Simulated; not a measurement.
# Screening in ZrTiO4 (P2_12_12), part 2 of 2

Wanted: ε∞ of ZrTiO4 (P2_12_12) from perturbation theory, a sum over states and the RPA step of G0W0, with cost.

Linear response on LDA, plane waves, PAW. Known limits of the many-body steps: not at the basis limit; no spin-orbit coupling.

So far. Step 2 (Response to a homogeneous field): One over ε∞ averages 0.16, under the quarter of exact exchange in PBE0, which by this rule of thumb may open the gap too far. Step 3 (Independent-particle spectrum): The sum gives ε∞ = 6.88, 6.71 and 6.15 without local fields.

**3. Independent-particle spectrum (continued)**

Level of this step: independent-particle optics on LDA, plane waves, PAW; PAW set soft_1.

The loss function has structure finer than the step of the table below, so its rows give means over 1 eV, whole bins alone (the curve runs from 0 to 25 eV). Peaks (eV: height): xx 13.7: 0.817, 19.9: 0.669, 23.4: 1.16; yy 13.6: 0.878, 16.3: 0.643, 23.7: 1.19; zz 13.8: 0.945, 23.6: 1.01.

Independent particles, no local fields, Gaussian width 0.2 eV. Table of loss function by photon energy; means over each step:

| photon energy (eV) | xx | yy | zz |
| --- | --- | --- | --- |
| 2 | 9.6e-5 | 1.1e-5 | 3.7e-6 |
| 3 | 0.0253 | 0.0138 | 0.00768 |
| 4 | 0.0741 | 0.0624 | 0.0594 |
| 5 | 0.105 | 0.104 | 0.113 |
| 6 | 0.131 | 0.101 | 0.110 |
| 7 | 0.176 | 0.134 | 0.170 |
| 8 | 0.245 | 0.223 | 0.218 |
| 9 | 0.286 | 0.252 | 0.243 |
| 10 | 0.262 | 0.209 | 0.255 |
| 11 | 0.374 | 0.306 | 0.317 |
| 12 | 0.510 | 0.535 | 0.559 |
| 13 | 0.636 | 0.781 | 0.638 |
| 14 | 0.759 | 0.743 | 0.856 |
| 15 | 0.602 | 0.570 | 0.596 |
| 16 | 0.557 | 0.595 | 0.491 |
| 17 | 0.456 | 0.563 | 0.480 |
| 18 | 0.488 | 0.532 | 0.494 |
| 19 | 0.531 | 0.579 | 0.433 |
| 20 | 0.621 | 0.609 | 0.527 |
| 21 | 0.555 | 0.667 | 0.617 |
| 22 | 0.776 | 0.788 | 0.843 |
| 23 | 1.04 | 0.982 | 0.927 |
| 24 | 1.01 | 1.12 | 0.946 |

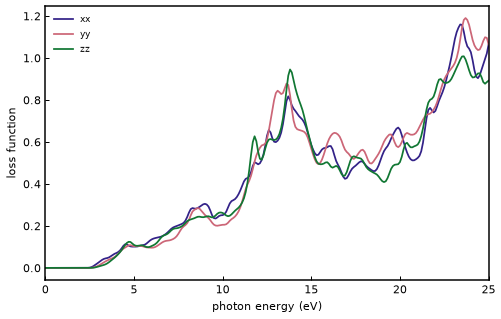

Loss function, plotted against photon energy.

**4. RPA screening from the G0W0 run**

Now the one-shot GW correction: screening in the RPA, then the self-energy of the levels asked for. This step takes PAW set soft_1 files.

This step: G0W0 on LDA, plane waves, PAW; PAW set soft_1.

Contents of input.yaml:

```yaml
crystal:
  lattice:
    - [4.74274337, 0.0, 0.0]
    - [0.0, 5.10380047, 0.0]
    - [0.0, 0.0, 5.65073233]
  atoms:
    - { symbol: Zr, position: [0.0, 0.5, 0.42203222] }
    - { symbol: Zr, position: [0.5, 0.0, 0.57796778] }
    - { symbol: Ti, position: [0.0, 0.0, 0.07107427] }
    - { symbol: Ti, position: [0.5, 0.5, 0.92892573] }
    - { symbol: O, position: [0.73671485, 0.17688986, 0.87517424] }
    - { symbol: O, position: [0.76328515, 0.67688986, 0.12482576] }
    - { symbol: O, position: [0.23671485, 0.32311014, 0.12482576] }
    - { symbol: O, position: [0.26328515, 0.82311014, 0.87517424] }
    - { symbol: O, position: [0.28320287, 0.33981253, 0.64871139] }
    - { symbol: O, position: [0.21679713, 0.83981253, 0.35128861] }
    - { symbol: O, position: [0.78320287, 0.16018747, 0.35128861] }
    - { symbol: O, position: [0.71679713, 0.66018747, 0.64871139] }
kpoints:
  mp_grid: { grid: [4, 4, 4] }
hamiltonian:
  xc: lda
  pseudopotentials: { kind: paw, paw: { folder: soft_1 }, xc_functional: pbe }
scf:
  occupations: { method: fixed }
gw:
  n_empty_bands: 750
  ecut_chi: 180.0
  qp_bands: [v4, c4]
  qp_kpoints: band_edges
  screening: { model: contour_deformation }
```

Started as:

```
dft run input.yaml --threads 3 --pin off --max-ram 92160MiB --backend cuda --events-out ev --progress --plain --runs-dir out --devices 1 --max-vram 13GiB
```

Numbers of over 12 decimals in the logs are rounded to 6 here.

What it wrote:

```text
GPUs: using 1 of 1 available (devices: 1).
[...]
GPU FFT provider: cuFFT
GPU libraries: cuBLAS 13.8.2, cuFFT 12.4.0, cuSOLVER 12.3.4
Crystal: 12 atoms, lattice volume = 136.782 Å³
Basis set: ecut = 420 eV, 2673 PW (Γ)
Bands: 60, of which v1, the nominal top of the filled ones, is band 48 counted from 1 (47 counted from 0)
Symmetry: 4 space group operations
[...]
k-points: 27 of 64 (time reversal used)
[...]
0    52     12.1844   -14.4622    -7.4103   -23.2302  0.6946    13.6004    13.5421  root
[...]
26    49     11.7871   -13.7504    -7.4004   -22.5321  0.7062    13.2220    13.1684  root
    26    50     11.7871   -13.7504    -7.4004   -22.5321  0.7062    13.2220    13.1684  root
    26    51     11.8280   -13.7145    -7.1360   -22.2189  0.7124    13.2448    13.1964  root
    26    52     11.8280   -13.7145    -7.1360   -22.2189  0.7124    13.2448    13.1964  root
[key lines of the parts left out:]
SCF converged after 10 iterations
Free energy (F): -17516.904554 eV
Fermi energy:    8.625369 eV
```

Run time: 2.8 min. Hardware: 1 × NVIDIA H100 80GB HBM3 (shared by 6 runs) with 3 threads of AMD EPYC 7R13 (Zen 3), shared host; peak memory 4.5 GiB; 4.5 min of CPU time.

This step gave:

| Quantity | Value |
| --- | --- |
| bands summed | 798 |
| RPA ε∞ on this mesh (eigenvalues) | 5.678, 6.317, 6.453 |
| plane waves in the screening matrix | 761 |
| G0W0 gap on the mesh | 4.426 eV |
| k of the valence top | 0, 0, 0 |
| k of the conduction bottom | 0, 0, 0 |
| starting gap on the mesh | 2.674 eV |
| least direct G0W0 gap on the computed points | 4.426 eV |

The gap on the mesh goes from 2.67 eV to 4.43 eV, a correction of +1.75 eV. Between the two edge states, bare exchange in place of the xc potential would open the gap by 13.44 eV, and correlation takes back 11.69 eV.

Mean over the mesh in bins of 0.25 1/Å. The static inverse dielectric function, diagonal by length of q+G:

| length of q+G (Å⁻¹) | static inverse dielectric function, diagonal |
| --- | --- |
| 0.31 | 0.181 |
| 0.74 | 0.262 |
| 1.25 | 0.395 |
| 1.75 | 0.526 |
| 2.26 | 0.642 |
| 2.76 | 0.730 |
| 3.25 | 0.794 |
| 3.75 | 0.839 |
| 4.25 | 0.874 |
| 4.75 | 0.902 |
| 5.25 | 0.925 |
| 5.75 | 0.944 |
| 6.25 | 0.959 |
| 6.75 | 0.971 |

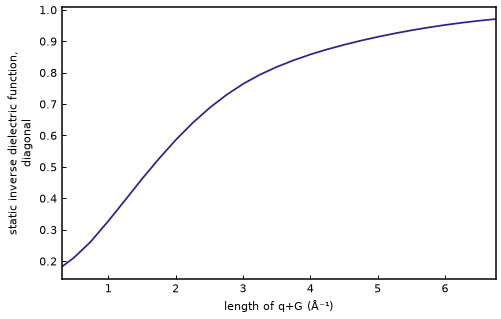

Static inverse dielectric function, diagonal, plotted against length of q+G.

**5. The values together**

Times are wall times on 1 × NVIDIA H100 80GB HBM3 (shared by 6 runs) with 3 threads of AMD EPYC 7R13 (Zen 3), shared host, good to a factor of about two.

| method | mesh | ε∞, low | middle | high | mean | time |
| --- | --- | --- | --- | --- | --- | --- |
| perturbation theory (local fields and xc kernel) | 4×4×4 (response on 64 points) | 5.83 | 6.49 | 6.62 | 6.32 | 73 s |
| sum over states (no local fields) | 6×4×4 | 6.15 | 6.71 | 6.88 | 6.58 | 89 s |
| RPA with local fields, on the GW mesh | 4×4×4 | 5.68 | 6.32 | 6.45 | 6.15 | 2.8 min |

**6. Results**

| Quantity | Value |
| --- | --- |
| perturbation theory (local fields and xc kernel) | 5.83, 6.49, 6.62 |
| sum over states (no local fields) | 6.15, 6.71, 6.88 |
| RPA with local fields, on the GW mesh | 5.68, 6.32, 6.45 |

Mean Born effective charge: Zr1 5.81, Ti3 6.14, O5 -3.02, O9 -2.95 e. The most distinct maxima of the ε₂ (xx) lie at 4.2 and 5.7 eV, the highest at 4.2 eV. Distinct peaks of the loss function (xx) stand at 13.7, 19.9 and 23.4 eV; the one at 23.4 eV is strongest. The sum without local fields gives 6.58 in the mean against 6.32 by perturbation theory; local fields lower ε∞ and the xc kernel gives part of it back, though the sum also carries the error of its own mesh. The RPA values on the 4×4×4 mesh average 0.97 times those of perturbation theory (means 6.15 and 6.32). Without the xc kernel RPA should lie a little lower, and the mean does, by little. LDA usually puts the gap too low, which tends to raise ε∞. Ions are clamped, so the lattice part of the static constant is not in these numbers.

[Paths, hosts, dates, memory and timing lines, banners, echoed tables and standing remarks are left out of the program output.]

[Logs are printed without paths, hosts, clocks, repeated set-up lines and the standing remarks that a program may print on its own settings, such as how far it seeks lower states.]

[Runs of the session that timed out or met a known fault of the program may be left out.]

[Cells called generated may have been cut or substituted from an entry of the Crystallography Open Database or the Materials Project.]

[Hosts, paths, dates, database ids (printed as entryN), source tags and the programs' standing remarks are cut or masked in the printed files.]
